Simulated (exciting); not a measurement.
# Br K-edge absorption of KBr, all-electron BSE

Aim: the Br K absorption edge of KBr with the electron–hole interaction treated explicitly, and what each term of the kernel does.

Main program and level: exciting sodium; X-ray absorption, core-level Bethe-Salpeter equation, exchange and statically screened direct term, Tamm-Dancoff, all-electron LAPW+lo PBE.

### Step 1. The structure

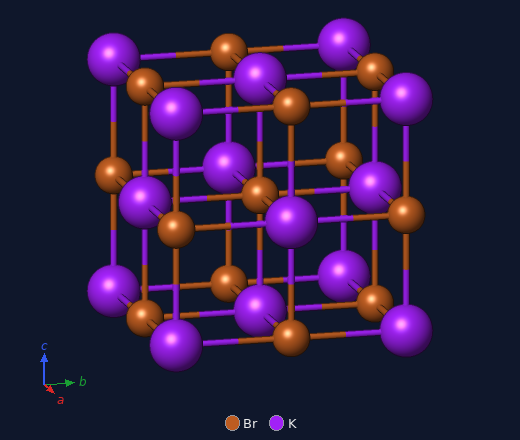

Start, viewed slightly off an axis; bromine orange, potassium purple. This picture shows the conventional cell, with its axes. Some periodic images of atoms are drawn too.

As a file:

```
Br K
1.0
     0.00000    3.30000    3.30000
     3.30000    0.00000    3.30000
     3.30000    3.30000    0.00000
Br K
1 1
Direct
  0.50000 0.50000 0.50000
  0.00000 0.00000 0.00000
```

Differences between curves are given as r.m.s. difference over r.m.s. height.

### Step 2. The self-consistent potential

The species files are the program's own, with muffin-tin radii set in the input.

Input file input.xml:

```
<input>
  <title>KBr</title>
  <structure speciespath="." autormt="false" epslat="1.0e-5">
    <crystal>
      <basevect>0.0000000000 6.2360962101 6.2360962101</basevect>
      <basevect>6.2360962101 0.0000000000 6.2360962101</basevect>
      <basevect>6.2360962101 6.2360962101 0.0000000000</basevect>
    </crystal>
    <species speciesfile="Br.xml" rmt="2.300">
      <atom coord="0.5000000000 0.5000000000 0.5000000000"/>
    </species>
    <species speciesfile="K.xml" rmt="2.464">
      <atom coord="0.0000000000 0.0000000000 0.0000000000"/>
    </species>
  </structure>
  <groundstate do="fromscratch" xctype="GGA_PBE" ngridk="4 4 4" rgkmax="7" gmaxvr="14" nempty="8" swidth="0.001" maxscl="100" epsengy="1e-5"/>
</input>
```

On the command line:

```
> OMP_NUM_THREADS=1 mpirun -n 2 exciting
```

Numbers of over 12 decimals in the logs are rounded to 6 here.

Log:

```text
EXCITING SODIUM started
********************************************************************************
* Ground-state run starting from atomic densities                              *
********************************************************************************
+ Starting initialization                                                      +
[... lattice and species ...]
 Spin treatment                             :    spin-unpolarised
 Number of Bravais lattice symmetries       :      48
[...]
+ Self-consistent loop stopped                                                 +
 STATE.OUT is written
********************************************************************************
* Groundstate module stopped                                                   *
********************************************************************************
 Total time spent (seconds)                 :        18.34
- CAUTION! Warnings have been written in file WARNING.OUT !                    -
| EXCITING SODIUM stopped                                                      =
[key lines of the parts left out:]
Total energy                               :     -3208.91433717
Fermi energy                               :         0.05384061
```

It took 20 s on 2 MPI ranks of Intel Xeon at 2.70GHz, shared host.

The warnings file holds hints only, no warning.

The mesh shows a gap of 4.46 eV. Core levels (Dirac, from the valence top):

| atom | level | energy (eV) |
| --- | --- | --- |
| Br | 2s1/2 | -1723.7 |
| Br | 2p1/2 | -1551.3 |
| Br | 2p3/2 | -1503.8 |
| Br | 3s1/2 | -229.4 |
| Br | 3p1/2 | -169.5 |
| Br | 3p3/2 | -162.7 |
| K | 1s1/2 | -3514.2 |
| K | 2s1/2 | -345.7 |
| K | 2p1/2 | -274.4 |
| K | 2p3/2 | -271.5 |

### Step 3. A richer basis for the empty states

Each species file gets more local orbitals, built from u and its energy derivative at 0.15 Ha and u at 0.9 Ha.

input.xml is that of step 2.

Input file SPECIES.xml, added lines:

```
<lo l="L">  <!-- L = 0, 1, 2 -->
  <wf matchingOrder="0" trialEnergy="0.1500" searchE="false"/>
  <wf matchingOrder="1" trialEnergy="0.1500" searchE="false"/>
  <wf matchingOrder="0" trialEnergy="0.9000" searchE="false"/>
</lo>
```

On the command line:

```
> OMP_NUM_THREADS=1 mpirun -n 2 exciting
```

Log:

```text
EXCITING SODIUM started
********************************************************************************
* Ground-state run starting from atomic densities                              *
********************************************************************************
+ Starting initialization                                                      +
[... lattice and species ...]
 Spin treatment                             :    spin-unpolarised
 Number of Bravais lattice symmetries       :      48
[...]
+ Self-consistent loop stopped                                                 +
 STATE.OUT is written
********************************************************************************
* Groundstate module stopped                                                   *
********************************************************************************
 Total time spent (seconds)                 :        21.17
- CAUTION! Warnings have been written in file WARNING.OUT !                    -
| EXCITING SODIUM stopped                                                      =
[key lines of the parts left out:]
Total energy                               :     -3208.91463683
Fermi energy                               :         0.05403287
```

Wall time 22 s (2 MPI ranks).

Against the first ground state the total energy moves by -4 meV an atom and the gap by -0.01 eV.

### Step 4. Screening, kernels and BSE for Br atom 1

The absorber has 6 K at 3.30 Å (octahedral, site symmetry m-3m).

input.xml: that of step 3 with these lines changed.

```diff
@@ -15,3 +15,20 @@
   </structure>
-  <groundstate do="fromscratch" xctype="GGA_PBE" ngridk="4 4 4" rgkmax="7" gmaxvr="14" nempty="8" swidth="0.001" maxscl="100" epsengy="1e-5"/>
+  <groundstate do="skip" xctype="GGA_PBE" ngridk="4 4 4" rgkmax="7" gmaxvr="14" nempty="8" swidth="0.001" maxscl="100" epsengy="1e-5"/>
+  <xs xstype="BSE" ngridk="4 4 4" ngridq="4 4 4" vkloff="0.097 0.273 0.493" rgkmax="7" nempty="35" gqmax="3" lmaxapwwf="5" lmaxemat="2" broad="0.04630" tevout="true">
+    <energywindow intv="488.672 490.289" points="439"/>
+    <screening screentype="full" nempty="57"/>
+    <BSE xas="true" xasspecies="1" xasatom="1" xasedge="K" bsetype="singlet" nstlxas="1 31"/>
+    <qpointset>
+      <qpoint>0 0 0</qpoint>
+    </qpointset>
+    <plan>
+      <doonly task="xsgeneigvec"/>
+      <doonly task="writepmatxs"/>
+      <doonly task="scrgeneigvec"/>
+      <doonly task="scrwritepmat"/>
+      <doonly task="screen"/>
+      <doonly task="scrcoulint"/>
+      <doonly task="exccoulint"/>
+    </plan>
+  </xs>
 </input>
```

Input file input.xml for the last start (plan only):

```
  <plan>
    <doonly task="bse"/>
  </plan>
```

On the command line:

```
> OMP_NUM_THREADS=1 mpirun -n 2 exciting
> OMP_NUM_THREADS=2 exciting
```

Log:

```text
| EXCITING SODIUM started for task xsgeneigvec ( 301)                          =
One-shot GS runs for BSE calculations
One-shot GS runs for k+qmt/2 grids
Info(xsgeneigvec): Generating eigenvectors for Q-point      1
Info(xsgeneigvec): Generation of eigenvectors finished
| EXCITING SODIUM started for task writepmatxs ( 320)                          =
Info(writepmatxs): Momentum matrix elements finished
| EXCITING SODIUM started for task scrgeneigvec ( 401)                         =
One-shot GS runs for BSE calculations
One-shot GS runs for k+qmt/2 grids
[...]
Info(setup_bse_block): Setting up RR part of hamiltonian
Info(setup_bse_block): Singlet spin state
Info(bse): Diagonalizing RR Hamiltonian (TDA)
Info(bse): Invoking Lapack routine ZHEEVR
      3968 eigen solutions found in the interval:
         i1=       1 i2=    3968
Info(bse): Writing excition energies and oscillator strengths to text file.
Info(makespectrum_dist): Making spectrum using formula for coupling with time reversed AR basis.
Info(makespectrum_dist): Using formalism for vanishing momentum transfer.
Info(writederived): Writing quantities derived from the macroscopic dielectric function.
Info(bselauncher): Spectrum finished for iqmt=  1
Info(bselauncher): All done for BSE type singlet
```

Wall time 43 min (2 MPI ranks).

Wall time by task: xsgeneigvec 5.6 s, writepmatxs 12 s, scrgeneigvec 4.2 s, scrwritepmat 3.2 s, screen 2 min, scrcoulint 9.5 min, exccoulint 29 min, bse 2.3 min.

The Br K spectrum of Br atom 1 (energy from the Kohn–Sham onset, core level to the lowest empty state found on the meshes used, 13309.43 eV; the ground-state mesh sets it, and the shifted mesh has its lowest transition 0.30 eV above it; Im ε scaled to the maximum of the singlet run; cut below the end of the band set):

| E (eV) | Im ε |
| --- | --- |
| -9.0 | 0.03 |
| -8.0 | 0.04 |
| -7.0 | 0.04 |
| -6.0 | 0.06 |
| -5.0 | 0.07 |
| -4.0 | 0.10 |
| -3.0 | 0.15 |
| -2.0 | 0.25 |
| -1.0 | 0.49 |
| 0.0 | 0.88 |
| 1.0 | 0.97 |
| 2.0 | 0.81 |
| 3.0 | 0.75 |
| 4.0 | 0.70 |
| 5.0 | 0.58 |
| 6.0 | 0.44 |
| 7.0 | 0.35 |
| 8.0 | 0.35 |
| 9.0 | 0.42 |
| 10.0 | 0.46 |
| 11.0 | 0.49 |
| 12.0 | 0.49 |
| 13.0 | 0.43 |
| 14.0 | 0.40 |
| 15.0 | 0.39 |
| 16.0 | 0.39 |
| 17.0 | 0.41 |
| 18.0 | 0.39 |
| 19.0 | 0.35 |
| 20.0 | 0.30 |
| 21.0 | 0.26 |
| 22.0 | 0.23 |

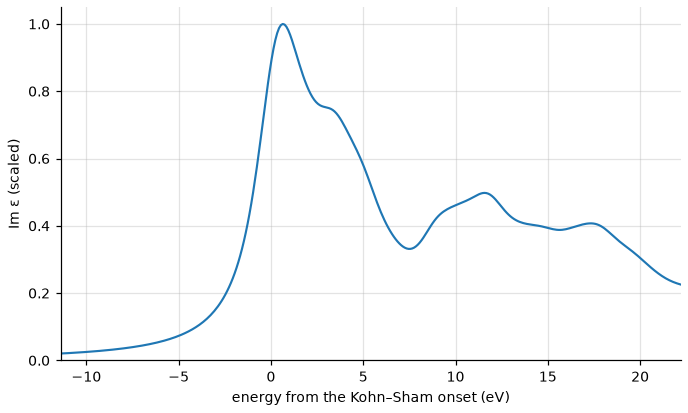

The Br K edge of Br atom 1.

Maxima (height): 0.6 eV (1.00), 11.6 eV (0.50) and 17.3 eV (0.41).

The Hamiltonian has 3968 rows. The lowest groups of eigenvalues and the brightest ones, on the scale above (the program counts from the shifted mesh's onset, 0.30 eV higher). Core spinors bring spin-forbidden partners, so dark means forbidden by spin or by symmetry, and the shifted mesh splits states that symmetry would keep together:

| energy (eV) | states within 10 meV | relative strength |
| --- | --- | --- |
| -1.359 | 2 | 3.6e-4 |
| -0.417 | 2 | 0.26 |
| -0.162 | 2 | 0.51 |
| -0.049 | 2 | 0.74 |
| 0.025 | 2 | 0.11 |
| 0.045 | 2 | 0.19 |
| 0.254 | 2 | 0.67 |
| 0.344 | 2 | 0.85 |
| 0.484 | 2 | 1.00 |
| 0.542 | 2 | 0.77 |
| 0.865 | 2 | 0.46 |

### Step 5. Independent particles

input.xml: that of step 4 with these lines changed.

```diff
@@ -19,3 +19,3 @@
     <screening screentype="full" nempty="57"/>
-    <BSE xas="true" xasspecies="1" xasatom="1" xasedge="K" bsetype="singlet" nstlxas="1 31"/>
+    <BSE xas="true" xasspecies="1" xasatom="1" xasedge="K" bsetype="IP" nstlxas="1 31"/>
     <qpointset>
@@ -24,9 +24,3 @@
     <plan>
-      <doonly task="xsgeneigvec"/>
-      <doonly task="writepmatxs"/>
-      <doonly task="scrgeneigvec"/>
-      <doonly task="scrwritepmat"/>
-      <doonly task="screen"/>
-      <doonly task="scrcoulint"/>
-      <doonly task="exccoulint"/>
+      <doonly task="bse"/>
     </plan>
```

On the command line:

```
> OMP_NUM_THREADS=2 exciting
```

Log:

```text
| EXCITING SODIUM started for task bse ( 445)                                  =
Info(bselauncher): Init time:    1.014343
Info(bselauncher): Setting up and diagonalizing BSE Hamiltonian.
Info(bselauncher): Using momentum transfer vectors from list :   1 to  1
Info(bselauncher): Distributing qmt-points over   1 processes.
Info(bselauncher): BSE type: IP
Info(bselauncher): Momentum transfer list index: iqmt=  1
Info(bselauncher): Momentum transfer: vqmtl=   0.000   0.000   0.000
Info(bse): Inspecting occupations...
Info(setranges_modxs): Number of non-reduced k-points:       64
[...]
highest unoccupied state:  44
  Opening gap with a scissor of:      0.000/H      0.000/eV
Info(select_transitions): Number of participating transitions:    3968
Info(bse): Selecting transitions...
Info(bse):bsegap (eV): 13309.727052
Info(bse): IP requested, nothing much to do
Info(bse): Writing excition energies and oscillator strengths to text file.
Info(makespectrum_dist): Making spectrum using formula for coupling with time reversed AR basis.
Info(makespectrum_dist): Using formalism for vanishing momentum transfer.
Info(writederived): Writing quantities derived from the macroscopic dielectric function.
Info(bselauncher): Spectrum finished for iqmt=  1
Info(bselauncher): All done for BSE type IP
```

It took 3 s on 2 threads.

Maxima (height): 6.8 eV (0.64), 13.9 eV (0.52) and 19.5 eV (0.57). Against the singlet run the r.m.s. difference is 57 %. Moving the earlier curve by +3.7 eV leaves 28 %. The highest maximum lies at 6.8 eV (0.64), against 0.6 eV (1.00).

### Step 6. Exchange alone

input.xml: that of step 5 with these lines changed.

```diff
@@ -19,3 +19,3 @@
     <screening screentype="full" nempty="57"/>
-    <BSE xas="true" xasspecies="1" xasatom="1" xasedge="K" bsetype="IP" nstlxas="1 31"/>
+    <BSE xas="true" xasspecies="1" xasatom="1" xasedge="K" bsetype="RPA" nstlxas="1 31"/>
     <qpointset>
```

On the command line:

```
> OMP_NUM_THREADS=2 exciting
```

Log:

```text
| EXCITING SODIUM started for task bse ( 445)                                  =
Info(bselauncher): Init time:    1.280214
Info(bselauncher): Setting up and diagonalizing BSE Hamiltonian.
Info(bselauncher): Using momentum transfer vectors from list :   1 to  1
Info(bselauncher): Distributing qmt-points over   1 processes.
Info(bselauncher): BSE type: RPA
Info(bselauncher): Momentum transfer list index: iqmt=  1
Info(bselauncher): Momentum transfer: vqmtl=   0.000   0.000   0.000
Info(bse): Inspecting occupations...
Info(setranges_modxs): Number of non-reduced k-points:       64
[...]
Info(setup_bse_block): Setting up RR part of hamiltonian
Info(setup_bse_block): Using RPA approximation
Info(bse): Diagonalizing RR Hamiltonian (TDA)
Info(bse): Invoking Lapack routine ZHEEVR
      3968 eigen solutions found in the interval:
         i1=       1 i2=    3968
Info(bse): Writing excition energies and oscillator strengths to text file.
Info(makespectrum_dist): Making spectrum using formula for coupling with time reversed AR basis.
Info(makespectrum_dist): Using formalism for vanishing momentum transfer.
Info(writederived): Writing quantities derived from the macroscopic dielectric function.
Info(bselauncher): Spectrum finished for iqmt=  1
Info(bselauncher): All done for BSE type RPA
```

Run time: 2.4 min. Hardware: 2 threads.

Maxima (height): 6.8 eV (0.64), 13.9 eV (0.52) and 19.5 eV (0.57). The spectrum is that of the independent-particle run within 1 %.

### Step 7. Broadening

Changed against the first singlet run: half width (eV) from 1.26 to 3.78.

input.xml: that of step 6 with these lines changed.

```diff
@@ -16,6 +16,6 @@
   <groundstate do="skip" xctype="GGA_PBE" ngridk="4 4 4" rgkmax="7" gmaxvr="14" nempty="8" swidth="0.001" maxscl="100" epsengy="1e-5"/>
-  <xs xstype="BSE" ngridk="4 4 4" ngridq="4 4 4" vkloff="0.097 0.273 0.493" rgkmax="7" nempty="35" gqmax="3" lmaxapwwf="5" lmaxemat="2" broad="0.04630" tevout="true">
+  <xs xstype="BSE" ngridk="4 4 4" ngridq="4 4 4" vkloff="0.097 0.273 0.493" rgkmax="7" nempty="35" gqmax="3" lmaxapwwf="5" lmaxemat="2" broad="0.13891" tevout="true">
     <energywindow intv="488.672 490.289" points="439"/>
     <screening screentype="full" nempty="57"/>
-    <BSE xas="true" xasspecies="1" xasatom="1" xasedge="K" bsetype="RPA" nstlxas="1 31"/>
+    <BSE xas="true" xasspecies="1" xasatom="1" xasedge="K" bsetype="singlet" nstlxas="1 31"/>
     <qpointset>
```

On the command line:

```
> OMP_NUM_THREADS=2 exciting
```

Log:

```text
| EXCITING SODIUM started for task bse ( 445)                                  =
Info(bselauncher): Init time:    1.136872
Info(bselauncher): Setting up and diagonalizing BSE Hamiltonian.
Info(bselauncher): Using momentum transfer vectors from list :   1 to  1
Info(bselauncher): Distributing qmt-points over   1 processes.
Info(bselauncher): BSE type: singlet
Info(bselauncher): Momentum transfer list index: iqmt=  1
Info(bselauncher): Momentum transfer: vqmtl=   0.000   0.000   0.000
Info(bse): Inspecting occupations...
[...]
Info(setup_bse_block): Setting up RR part of hamiltonian
Info(setup_bse_block): Singlet spin state
Info(bse): Diagonalizing RR Hamiltonian (TDA)
Info(bse): Invoking Lapack routine ZHEEVR
      3968 eigen solutions found in the interval:
         i1=       1 i2=    3968
Info(bse): Writing excition energies and oscillator strengths to text file.
Info(makespectrum_dist): Making spectrum using formula for coupling with time reversed AR basis.
Info(makespectrum_dist): Using formalism for vanishing momentum transfer.
Info(writederived): Writing quantities derived from the macroscopic dielectric function.
Info(bselauncher): Spectrum finished for iqmt=  1
Info(bselauncher): All done for BSE type singlet
```

Run time: 2.4 min. Hardware: 2 threads.

The spectrum differs from the singlet run by 30 % r.m.s. The highest maximum lies at 2.0 eV (0.55), against 0.6 eV (1.00). Only the width of each line changes; the area stays. A table step wider than the lines misses their tops.

| E (eV) | first run | this run |
| --- | --- | --- |
| -11.0 | 0.02 | 0.06 |
| -10.0 | 0.03 | 0.07 |
| -9.0 | 0.03 | 0.08 |
| -8.0 | 0.04 | 0.10 |
| -7.0 | 0.04 | 0.11 |
| -6.0 | 0.06 | 0.14 |
| -5.0 | 0.07 | 0.17 |
| -4.0 | 0.10 | 0.21 |
| -3.0 | 0.15 | 0.27 |
| -2.0 | 0.25 | 0.34 |
| -1.0 | 0.49 | 0.42 |
| 0.0 | 0.88 | 0.49 |
| 1.0 | 0.97 | 0.54 |
| 2.0 | 0.81 | 0.55 |
| 3.0 | 0.75 | 0.54 |
| 4.0 | 0.70 | 0.52 |
| 5.0 | 0.58 | 0.48 |
| 6.0 | 0.44 | 0.45 |
| 7.0 | 0.35 | 0.42 |
| 8.0 | 0.35 | 0.41 |
| 9.0 | 0.42 | 0.40 |
| 10.0 | 0.46 | 0.40 |
| 11.0 | 0.49 | 0.40 |
| 12.0 | 0.49 | 0.39 |
| 13.0 | 0.43 | 0.38 |
| 14.0 | 0.40 | 0.37 |
| 15.0 | 0.39 | 0.36 |
| 16.0 | 0.39 | 0.35 |
| 17.0 | 0.41 | 0.33 |
| 18.0 | 0.39 | 0.32 |
| 19.0 | 0.35 | 0.30 |
| 20.0 | 0.30 | 0.27 |
| 21.0 | 0.26 | 0.25 |
| 22.0 | 0.23 | 0.22 |

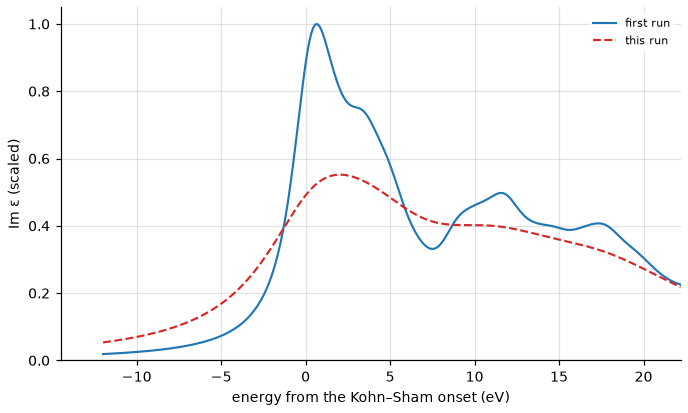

This run beside the first singlet run.

(Part 1 of 2 ends here.)

[Banner, clock and machine lines of the logs are left out without a mark of their own.]

[Logs are printed without paths, hosts, clocks, repeated set-up lines and the standing remarks that a program may print on its own settings, such as how far it seeks lower states.]

[Hosts, paths, dates, database ids (printed as entryN), source tags and the programs' standing remarks are cut or masked in the printed files.]
